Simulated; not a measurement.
# Heat capacity of LuN from its phonons

LuN in the cubic space group Fm3̄m, with a = 4.702 Å. The phonons behind the curve were computed with PBEsol by density-functional perturbation theory on 4 × 4 × 4 wavevectors (a plane-wave cutoff of 420 eV and 16 × 16 × 16 k-points), at the computed lattice constants.

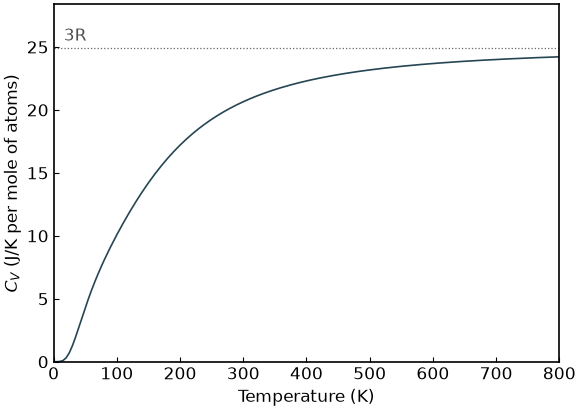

At 300 K the heat capacity is 20.7 J/K per mole of atoms, 83 % of the classical 3R = 24.9. Half of 3R is reached at 127 K and 90 % at 413 K. The highest phonon frequency is 601 cm⁻¹, which corresponds to 864 K: far below that temperature the stiffest modes are hardly excited. All of this is harmonic, at constant volume.

Measured cost: 7.2 min on 4 threads of Arm Neoverse V2, shared host (DFPT phonons, PBEsol, LuN, 2 atoms, k-mesh 16×16×16, cutoff 420 eV, q-mesh 4×4×4).
